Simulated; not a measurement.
**TiAl: biaxial against axial strain**

Aim: for TiAl, map the energy over biaxial and axial strain.

Computed with an electronic-structure code (DFT r2SCAN, scalar-relativistic, plane waves, PAW, unless a step's input says otherwise).

## (1) The system as given

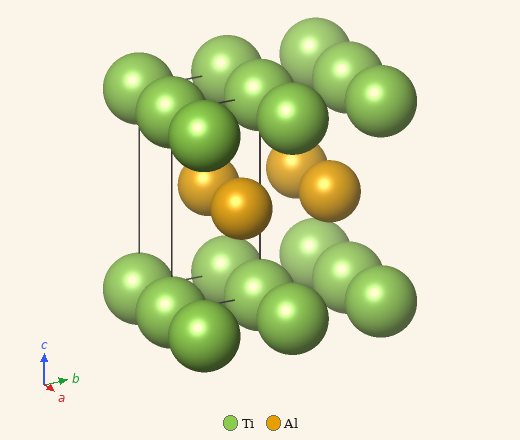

The starting structure, seen slightly off an axis (titanium green, aluminium amber). 2×2×1 cells are drawn. Atoms on the faces are drawn again on the opposite ones.

Coordinates:

```cif
data_structure
_symmetry_space_group_name_H-M 'P 1'
_symmetry_Int_Tables_number 1
_cell_length_a 2.8673
_cell_length_b 2.8673
_cell_length_c 4.6781
_cell_angle_alpha 90.000
_cell_angle_beta 90.000
_cell_angle_gamma 120.000
_cell_volume 33.31
loop_
_atom_site_label
_atom_site_type_symbol
_atom_site_fract_x
_atom_site_fract_y
_atom_site_fract_z
_atom_site_occupancy
Ti1 Ti 0.00000 0.00000 0.00000 1
Al1 Al 0.33333 0.66667 0.50000 1
```

It goes back to an entry of the Materials Project, which need not be the stable form.

The cell is taken as given, not relaxed at this level.

## (2) The reference cell

The reference gives a free energy of -3045.3400 eV, pressure -1.09 GPa, largest force 0.000 eV/Å and gap on the mesh none (metal). It was computed beforehand with the settings of the runs below.

## (3) The scan: biaxial against axial strain

The cell is strained by p along both x and y and by q along z, with fractional coordinates fixed.

## (4) Point p = -0.030, q = -0.030

input.yaml reads:

```yaml
crystal:
  lattice:
    - [2.7812443657, 0.0, 0.0]
    - [-1.3906221828, 2.4086282748, 0.0]
    - [0.0, 0.0, 4.53774051]
  atoms:
    - { symbol: Ti, position: [0.0, 0.0, 0.0] }
    - { symbol: Al, position: [0.3333333333, 0.6666666667, 0.5] }
basis:
  ecutwfc: 500
kpoints:
  mp_grid: { grid: [18, 18, 10] }
hamiltonian:
  xc: r2scan
scf:
  occupations: { method: gaussian, width: 0.15 }
output:
  forces: true
  stress: true
  eigenvalues: true
  write_density: true
  write_potential: true
  elf: true
  volumetric_format: npy
```

Run with:

```sh
$ dft run input.yaml --threads 1 --pin off --max-ram 2560MiB --backend cpu --events-out ev --progress --plain --runs-dir out
```

Standard output, cut to the lines that bear on the results:

```text
Warning: RAYON_NUM_THREADS=1 ignored (pool sized by the plan → 1); use --threads N
[...]
Pseudopotentials: kind: paw
Pseudopotential: Ti, paw, valence charge 12, recommended cutoff 500 eV (meta_gga), Ti.paw
Pseudopotential: Al, paw, valence charge 3, recommended cutoff 500 eV (meta_gga), Al.paw
Functional definition: r2SCAN
[...]
Crystal: 2 atoms, lattice volume = 30.398 Å³
Basis set: ecut = 500 eV, 785 PW (Γ), exchange–correlation on 96×96×144 points (64 copies of the dense FFT grid, shifted against one another)
Bands: 12, of which v1, the nominal top of the filled ones, is band 8 counted from 1 (7 counted from 0)
Symmetry: 12 space group operations
Space group: P-6m2 (ITA 187), of the structure as read, at distance tolerance 3.1e-5 Å
[...]
SCF converged after 7 iterations
Free energy (F): -3045.259198 eV
[...]
E sigma→0 (E₀):  -3045.247354 eV
Entropy (-TS):   -0.023687 eV (-11.844 meV/atom)
Fermi energy:    11.646808 eV
[...]
--- Forces (eV/Å), atoms counted from 1 ---
  atom   1  Ti    -0.00000000     0.00000000     0.00000000
  atom   2  Al    -0.00000000    -0.00000000     0.00000000
[...]
--- Stress (GPa, compression-positive) ---
       10.779953      -0.000000       0.000000
       -0.000000      10.779953       0.000000
        0.000000       0.000000      10.927699
  P = ⅓ Tr σ = 10.8292 GPa (108.292 kbar)
--- Band table (eV; the first three rows and the last of 222) ---
  k-point 0: bands = ["-47.0095", "-22.2965", "-21.7539", "-21.7539", "1.7254", "9.1108", "9.5140", "13.1933", "13.1933", "15.0353", "15.0353", "16.3496"]
[...]
```

It took 42 s on 1 thread of Intel Xeon at 2.50GHz (Skylake/Cascade Lake), shared host; peak memory 0.52 GiB.

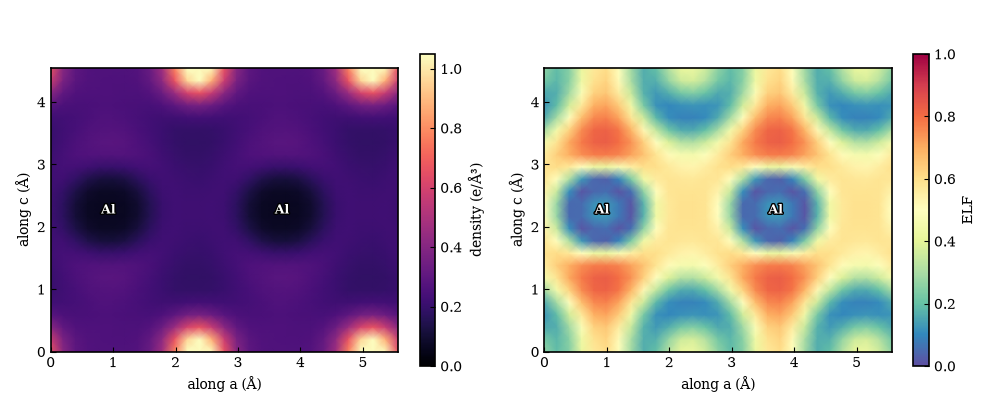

Density (left) and ELF (right) in a lattice plane of the grid's cell (edges 2.78 and 4.54 Å, at 0.667 of the third edge), which holds Al. Only atoms in the plane are labelled; the density scale stops at 1.05 e/Å³. Both are smooth fields of the valence electrons: close to the nuclei they are not physical.

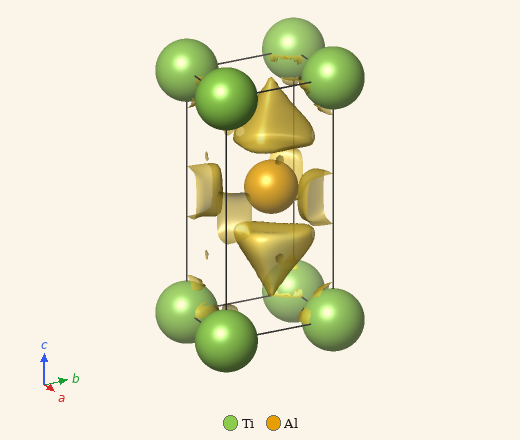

Surface of ELF = 0.64, drawn in one cell.

Maxima of ELF outside the ion cores: 0.83 beside Al, off the lines to its neighbours, 1.1 Å from Al; 0.70 between the atoms, 1.6 Å from Al.

## (5) p = -0.030, q = 0.000

input.yaml, as its differences from that of step 4:

```diff
@@ -4,3 +4,3 @@
     - [-1.3906221828, 2.4086282748, 0.0]
-    - [0.0, 0.0, 4.53774051]
+    - [0.0, 0.0, 4.678083]
   atoms:
@@ -20,5 +20 @@
   eigenvalues: true
-  write_density: true
-  write_potential: true
-  elf: true
-  volumetric_format: npy
```

Run with:

```sh
$ dft run input.yaml --threads 1 --pin off --max-ram 2560MiB --backend cpu --events-out ev --progress --plain --runs-dir out
```

Standard output, cut to the lines that bear on the results:

```text
[...]
SCF converged after 7 iterations
Free energy (F): -3045.295763 eV
[...]
E sigma→0 (E₀):  -3045.284693 eV
Entropy (-TS):   -0.022139 eV (-11.070 meV/atom)
Fermi energy:    11.265082 eV
[...]
--- Forces (eV/Å), atoms counted from 1 ---
  atom   1  Ti    -0.00000000     0.00000000     0.00000000
  atom   2  Al     0.00000000     0.00000000     0.00000000
[...]
--- Stress (GPa, compression-positive) ---
        8.158035       0.000000       0.000000
        0.000000       8.158035       0.000000
        0.000000       0.000000       1.759223
  P = ⅓ Tr σ = 6.0251 GPa (60.251 kbar)
--- Band table (eV; the first three rows and the last of 222) ---
  k-point 0: bands = ["-47.4685", "-22.7439", "-22.2076", "-22.2076", "1.4165", "8.6245", "8.8619", "12.7826", "12.7826", "14.6372", "14.6372", "15.4007"]
[...]
```

Wall time 32 s (1 thread of Intel Xeon at 2.50GHz (Skylake/Cascade Lake), shared host); peak memory 0.52 GiB.

## (6) At p = -0.030, q = 0.030

input.yaml, as its differences from that of step 5:

```diff
@@ -4,3 +4,3 @@
     - [-1.3906221828, 2.4086282748, 0.0]
-    - [0.0, 0.0, 4.678083]
+    - [0.0, 0.0, 4.81842549]
   atoms:
```

Run with:

```sh
$ dft run input.yaml --threads 1 --pin off --max-ram 2560MiB --backend cpu --events-out ev --progress --plain --runs-dir out
```

Standard output, cut to the lines that bear on the results:

```text
Warning: RAYON_NUM_THREADS=1 ignored (pool sized by the plan → 1); use --threads N
[...]
[... 4 set-up lines as earlier in the session ...]
[...]
Crystal: 2 atoms, lattice volume = 32.279 Å³
[...]
  atom   1  Ti    -0.00000000     0.00000000     0.00000000
  atom   2  Al     0.00000000    -0.00000000     0.00000000
[...]
--- Stress (GPa, compression-positive) ---
        6.232197       0.000000       0.000000
        0.000000       6.232197       0.000000
        0.000000       0.000000      -6.097449
  P = ⅓ Tr σ = 2.1223 GPa (21.223 kbar)
--- Band table (eV; the first three rows and the last of 222) ---
  k-point 0: bands = ["-47.9086", "-23.1778", "-22.6412", "-22.6412", "1.1266", "8.1480", "8.2719", "12.3854", "12.3854", "14.2479", "14.2479", "14.5200"]
[...]
```

It took 31 s on 1 thread of Intel Xeon at 2.50GHz (Skylake/Cascade Lake), shared host; peak memory 0.52 GiB.

## (7) Point p = 0.000, q = -0.030

input.yaml, as its differences from that of step 6:

```diff
@@ -2,5 +2,5 @@
   lattice:
-    - [2.7812443657, 0.0, 0.0]
-    - [-1.3906221828, 2.4086282748, 0.0]
-    - [0.0, 0.0, 4.81842549]
+    - [2.8672622327, 0.0, 0.0]
+    - [-1.4336311163, 2.4831219328, 0.0]
+    - [0.0, 0.0, 4.53774051]
   atoms:
```

Run with:

```sh
$ dft run input.yaml --threads 1 --pin off --max-ram 2560MiB --backend cpu --events-out ev --progress --plain --runs-dir out
```

Standard output, cut to the lines that bear on the results:

```text
[...]
SCF converged after 7 iterations
Free energy (F): -3045.331199 eV
[...]
E sigma→0 (E₀):  -3045.318067 eV
Entropy (-TS):   -0.026266 eV (-13.133 meV/atom)
Fermi energy:    10.792424 eV
[...]
--- Forces (eV/Å), atoms counted from 1 ---
  atom   1  Ti    -0.00000000     0.00000000     0.00000000
  atom   2  Al    -0.00000000    -0.00000000     0.00000000
[...]
--- Stress (GPa, compression-positive) ---
        1.747750       0.000000       0.000000
        0.000000       1.747750       0.000000
        0.000000       0.000000       5.325146
  P = ⅓ Tr σ = 2.9402 GPa (29.402 kbar)
--- Band table (eV; the first three rows and the last of 222) ---
  k-point 0: bands = ["-48.0265", "-23.3003", "-22.8628", "-22.8628", "1.2481", "8.4544", "8.9613", "12.2379", "12.2379", "13.8533", "13.8533", "15.5477"]
[...]
```

Wall time 34 s (1 thread of Intel Xeon at 2.50GHz (Skylake/Cascade Lake), shared host); peak memory 0.52 GiB.

## (8) At p = 0.000, q = 0.030

input.yaml, as its differences from that of step 7:

```diff
@@ -4,3 +4,3 @@
     - [-1.4336311163, 2.4831219328, 0.0]
-    - [0.0, 0.0, 4.53774051]
+    - [0.0, 0.0, 4.81842549]
   atoms:
```

Run with:

```sh
$ dft run input.yaml --threads 1 --pin off --max-ram 2560MiB --backend cpu --events-out ev --progress --plain --runs-dir out
```

Standard output, cut to the lines that bear on the results:

```text
[...]
SCF converged after 7 iterations
Free energy (F): -3045.304988 eV
[...]
E sigma→0 (E₀):  -3045.292828 eV
Entropy (-TS):   -0.024319 eV (-12.160 meV/atom)
Fermi energy:    10.076289 eV
[...]
--- Forces (eV/Å), atoms counted from 1 ---
  atom   1  Ti     0.00000000     0.00000000     0.00000000
  atom   2  Al     0.00000000     0.00000000     0.00000000
[...]
--- Stress (GPa, compression-positive) ---
       -2.180325      -0.000000       0.000000
        0.000000      -2.180325       0.000000
        0.000000       0.000000      -8.763159
  P = ⅓ Tr σ = -4.3746 GPa (-43.746 kbar)
--- Band table (eV; the first three rows and the last of 222) ---
  k-point 0: bands = ["-48.8726", "-24.1274", "-23.7003", "-23.7003", "0.6927", "7.5307", "7.7634", "11.4787", "11.4787", "13.1205", "13.1205", "13.7958"]
[...]
```

Run time: 32 s. Hardware: 1 thread of Intel Xeon at 2.50GHz (Skylake/Cascade Lake), shared host; peak memory 0.53 GiB.

## (9) p = 0.030, q = -0.030

input.yaml, as its differences from that of step 8:

```diff
@@ -2,5 +2,5 @@
   lattice:
-    - [2.8672622327, 0.0, 0.0]
-    - [-1.4336311163, 2.4831219328, 0.0]
-    - [0.0, 0.0, 4.81842549]
+    - [2.9532800997, 0.0, 0.0]
+    - [-1.4766400498, 2.5576155908, 0.0]
+    - [0.0, 0.0, 4.53774051]
   atoms:
```

Run with:

```sh
$ dft run input.yaml --threads 1 --pin off --max-ram 2560MiB --backend cpu --events-out ev --progress --plain --runs-dir out
```

Standard output, cut to the lines that bear on the results:

```text
[...]
SCF converged after 7 iterations
Free energy (F): -3045.308246 eV
[...]
E sigma→0 (E₀):  -3045.294033 eV
Entropy (-TS):   -0.028425 eV (-14.213 meV/atom)
Fermi energy:    10.020035 eV
[...]
--- Forces (eV/Å), atoms counted from 1 ---
  atom   1  Ti     0.00000000     0.00000000     0.00000000
  atom   2  Al     0.00000000    -0.00000000     0.00000000
[...]
--- Stress (GPa, compression-positive) ---
       -5.132015       0.000000       0.000000
       -0.000000      -5.132015       0.000000
        0.000000       0.000000       0.569888
  P = ⅓ Tr σ = -3.2314 GPa (-32.314 kbar)
--- Band table (eV; the first three rows and the last of 222) ---
  k-point 0: bands = ["-48.9784", "-24.2406", "-23.8799", "-23.8799", "0.8119", "7.8732", "8.4612", "11.3518", "11.3518", "12.7678", "12.7678", "14.7778"]
[...]
```

It took 36 s on 1 thread of Intel Xeon at 2.50GHz (Skylake/Cascade Lake), shared host; peak memory 0.53 GiB.

## (10) p = 0.030, q = 0.000

input.yaml, as its differences from that of step 9:

```diff
@@ -4,3 +4,3 @@
     - [-1.4766400498, 2.5576155908, 0.0]
-    - [0.0, 0.0, 4.53774051]
+    - [0.0, 0.0, 4.678083]
   atoms:
```

Run with:

```sh
$ dft run input.yaml --threads 1 --pin off --max-ram 2560MiB --backend cpu --events-out ev --progress --plain --runs-dir out
```

Standard output, cut to the lines that bear on the results:

```text
Warning: RAYON_NUM_THREADS=1 ignored (pool sized by the plan → 1); use --threads N
[...]
[... 4 set-up lines as earlier in the session ...]
[...]
Crystal: 2 atoms, lattice volume = 35.335 Å³
[...]
  atom   1  Ti    -0.00000000     0.00000000     0.00000000
  atom   2  Al     0.00000000    -0.00000000     0.00000000
[...]
--- Stress (GPa, compression-positive) ---
       -6.985501       0.000000       0.000000
        0.000000      -6.985501       0.000000
        0.000000       0.000000      -5.763969
  P = ⅓ Tr σ = -6.5783 GPa (-65.783 kbar)
--- Band table (eV; the first three rows and the last of 222) ---
  k-point 0: bands = ["-49.3904", "-24.6394", "-24.2897", "-24.2897", "0.5465", "7.4252", "7.8530", "10.9854", "10.9854", "12.4177", "12.4177", "13.9040"]
[...]
```

Wall time 35 s (1 thread of Intel Xeon at 2.50GHz (Skylake/Cascade Lake), shared host); peak memory 0.54 GiB.

## (11) Point p = 0.030, q = 0.030

input.yaml, as its differences from that of step 10:

```diff
@@ -4,3 +4,3 @@
     - [-1.4766400498, 2.5576155908, 0.0]
-    - [0.0, 0.0, 4.678083]
+    - [0.0, 0.0, 4.81842549]
   atoms:
```

Run with:

```sh
$ dft run input.yaml --threads 1 --pin off --max-ram 2560MiB --backend cpu --events-out ev --progress --plain --runs-dir out
```

Standard output, cut to the lines that bear on the results:

```text
[...]
SCF converged after 7 iterations
Free energy (F): -3045.234049 eV
[...]
E sigma→0 (E₀):  -3045.220396 eV
Entropy (-TS):   -0.027306 eV (-13.653 meV/atom)
Fermi energy:    9.327799 eV
[...]
--- Forces (eV/Å), atoms counted from 1 ---
  atom   1  Ti     0.00000000    -0.00000000     0.00000000
  atom   2  Al    -0.00000000     0.00000000     0.00000000
[...]
--- Stress (GPa, compression-positive) ---
       -8.356629      -0.000000       0.000000
       -0.000000      -8.356629       0.000000
        0.000000       0.000000     -11.154798
  P = ⅓ Tr σ = -9.2894 GPa (-92.894 kbar)
--- Band table (eV; the first three rows and the last of 222) ---
  k-point 0: bands = ["-49.7808", "-25.0221", "-24.6769", "-24.6769", "0.2966", "6.9863", "7.3028", "10.6336", "10.6336", "12.0797", "12.0797", "13.0940"]
[...]
```

Wall time 34 s (1 thread of Intel Xeon at 2.50GHz (Skylake/Cascade Lake), shared host); peak memory 0.55 GiB.

## (12) p = -0.030, q = -0.015

input.yaml, as its differences from that of step 11:

```diff
@@ -2,5 +2,5 @@
   lattice:
-    - [2.9532800997, 0.0, 0.0]
-    - [-1.4766400498, 2.5576155908, 0.0]
-    - [0.0, 0.0, 4.81842549]
+    - [2.7812443657, 0.0, 0.0]
+    - [-1.3906221828, 2.4086282748, 0.0]
+    - [0.0, 0.0, 4.607911755]
   atoms:
```

Run with:

```sh
$ dft run input.yaml --threads 1 --pin off --max-ram 2560MiB --backend cpu --events-out ev --progress --plain --runs-dir out
```

Standard output, cut to the lines that bear on the results:

```text
[...]
SCF converged after 7 iterations
Free energy (F): -3045.284202 eV
[...]
E sigma→0 (E₀):  -3045.272719 eV
Entropy (-TS):   -0.022966 eV (-11.483 meV/atom)
Fermi energy:    11.452695 eV
[...]
--- Forces (eV/Å), atoms counted from 1 ---
  atom   1  Ti    -0.00000000     0.00000000     0.00000000
  atom   2  Al    -0.00000000     0.00000000     0.00000000
[...]
--- Stress (GPa, compression-positive) ---
        9.374223       0.000000       0.000000
        0.000000       9.374223       0.000000
        0.000000       0.000000       6.175523
  P = ⅓ Tr σ = 8.3080 GPa (83.080 kbar)
--- Band table (eV; the first three rows and the last of 222) ---
  k-point 0: bands = ["-47.2416", "-22.5221", "-21.9835", "-21.9835", "1.5684", "8.8665", "9.1797", "12.9862", "12.9862", "14.8349", "14.8349", "15.8663"]
[...]
```

Wall time 27 s (1 thread of Intel Xeon at 2.50GHz (Skylake/Cascade Lake), shared host); peak memory 0.52 GiB.

## (13) p = -0.030, q = 0.015

input.yaml, as its differences from that of step 12:

```diff
@@ -4,3 +4,3 @@
     - [-1.3906221828, 2.4086282748, 0.0]
-    - [0.0, 0.0, 4.607911755]
+    - [0.0, 0.0, 4.748254245]
   atoms:
@@ -20 +20,5 @@
   eigenvalues: true
+  write_density: true
+  write_potential: true
+  elf: true
+  volumetric_format: npy
```

Run with:

```sh
$ dft run input.yaml --threads 1 --pin off --max-ram 2560MiB --backend cpu --events-out ev --progress --plain --runs-dir out
```

Standard output, cut to the lines that bear on the results:

```text
Warning: RAYON_NUM_THREADS=1 ignored (pool sized by the plan → 1); use --threads N
[...]
[... 4 set-up lines as earlier in the session ...]
[...]
Crystal: 2 atoms, lattice volume = 31.808 Å³
[...]
  atom   1  Ti     0.00000000     0.00000000     0.00000000
  atom   2  Al     0.00000000    -0.00000000     0.00000000
[...]
--- Stress (GPa, compression-positive) ---
        7.118078      -0.000000       0.000000
       -0.000000       7.118078       0.000000
        0.000000       0.000000      -2.332349
  P = ⅓ Tr σ = 3.9679 GPa (39.679 kbar)
--- Band table (eV; the first three rows and the last of 222) ---
  k-point 0: bands = ["-47.6908", "-22.9625", "-22.4268", "-22.4268", "1.2693", "8.3849", "8.5596", "12.5823", "12.5823", "14.4415", "14.4415", "14.9521"]
[...]
```

It took 32 s on 1 thread of Intel Xeon at 2.50GHz (Skylake/Cascade Lake), shared host; peak memory 0.52 GiB.

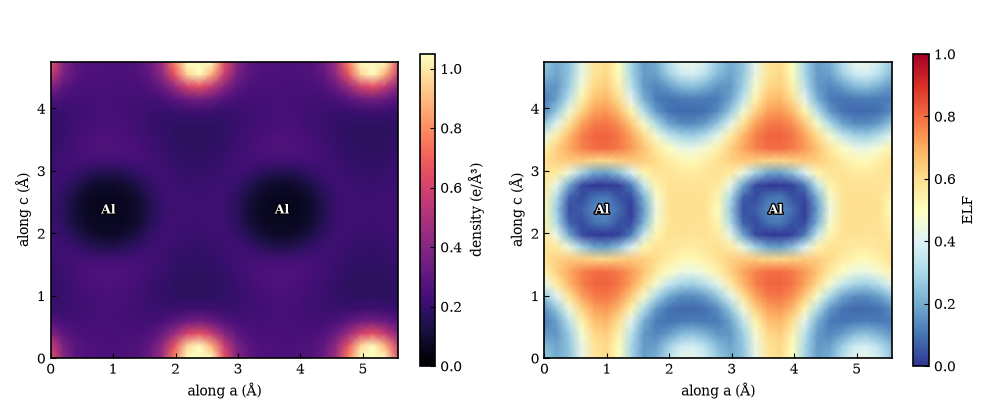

Density (left) and ELF (right) in a lattice plane of the grid's cell (edges 2.78 and 4.75 Å, at 0.667 of the third edge), which holds Al. Only atoms in the plane are labelled; the density scale stops at 1.05 e/Å³. Both are smooth fields of the valence electrons: close to the nuclei they are not physical.

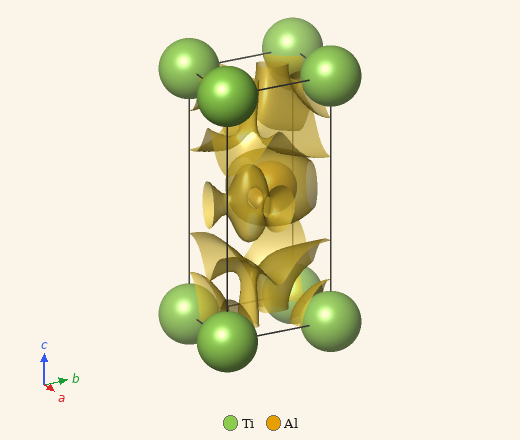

Surface of ELF = 0.48, drawn in one cell.

The highest ELF values outside the cores: 0.82 beside Al, off the lines to its neighbours, 1.2 Å from Al; 0.54 between the atoms, 1.6 Å from Ti.

## (14) p = -0.015, q = -0.030

input.yaml reads:

```yaml
crystal:
  lattice:
    - [2.8242532992, 0.0, 0.0]
    - [-1.4121266496, 2.4458751038, 0.0]
    - [0.0, 0.0, 4.53774051]
  atoms:
    - { symbol: Ti, position: [0.0, 0.0, 0.0] }
    - { symbol: Al, position: [0.3333333333, 0.6666666667, 0.5] }
basis:
  ecutwfc: 500
kpoints:
  mp_grid: { grid: [18, 18, 10] }
hamiltonian:
  xc: r2scan
scf:
  occupations: { method: gaussian, width: 0.15 }
output:
  forces: true
  stress: true
  eigenvalues: true
```

Run with:

```sh
$ dft run input.yaml --threads 1 --pin off --max-ram 2560MiB --backend cpu --events-out ev --progress --plain --runs-dir out
```

Standard output, cut to the lines that bear on the results:

```text
[...]
SCF converged after 7 iterations
Free energy (F): -3045.308358 eV
[...]
E sigma→0 (E₀):  -3045.295848 eV
Entropy (-TS):   -0.025020 eV (-12.510 meV/atom)
Fermi energy:    11.208413 eV
[...]
--- Forces (eV/Å), atoms counted from 1 ---
  atom   1  Ti     0.00000000     0.00000000     0.00000000
  atom   2  Al     0.00000000     0.00000000     0.00000000
[...]
--- Stress (GPa, compression-positive) ---
        5.965175       0.000000       0.000000
        0.000000       5.965175       0.000000
        0.000000       0.000000       8.017659
  P = ⅓ Tr σ = 6.6493 GPa (66.493 kbar)
--- Band table (eV; the first three rows and the last of 222) ---
  k-point 0: bands = ["-47.5262", "-22.8064", "-22.3204", "-22.3204", "1.4814", "8.7721", "9.2307", "12.7066", "12.7066", "14.4317", "14.4317", "15.9450"]
[...]
```

Wall time 23 s (1 thread of Intel Xeon at 2.50GHz (Skylake/Cascade Lake), shared host); peak memory 0.52 GiB.

## (15) Point p = -0.015, q = 0.000

input.yaml, as its differences from that of step 14:

```diff
@@ -4,3 +4,3 @@
     - [-1.4121266496, 2.4458751038, 0.0]
-    - [0.0, 0.0, 4.53774051]
+    - [0.0, 0.0, 4.678083]
   atoms:
```

Run with:

```sh
$ dft run input.yaml --threads 1 --pin off --max-ram 2560MiB --backend cpu --events-out ev --progress --plain --runs-dir out
```

Standard output, cut to the lines that bear on the results:

```text
[...]
SCF converged after 7 iterations
Free energy (F): -3045.330984 eV
[...]
E sigma→0 (E₀):  -3045.319013 eV
Entropy (-TS):   -0.023942 eV (-11.971 meV/atom)
Fermi energy:    10.832686 eV
[...]
--- Forces (eV/Å), atoms counted from 1 ---
  atom   1  Ti     0.00000000    -0.00000000     0.00000000
  atom   2  Al     0.00000000    -0.00000000    -0.00000000
[...]
--- Stress (GPa, compression-positive) ---
        3.523027       0.000000       0.000000
        0.000000       3.523027      -0.000000
        0.000000      -0.000000      -0.326673
  P = ⅓ Tr σ = 2.2398 GPa (22.398 kbar)
--- Band table (eV; the first three rows and the last of 222) ---
  k-point 0: bands = ["-47.9716", "-23.2401", "-22.7613", "-22.7613", "1.1840", "8.2958", "8.5905", "12.3084", "12.3084", "14.0474", "14.0474", "15.0168"]
[...]
```

Run time: 32 s. Hardware: 1 thread of Intel Xeon at 2.50GHz (Skylake/Cascade Lake), shared host; peak memory 0.54 GiB.

[end of part 1 of 2]
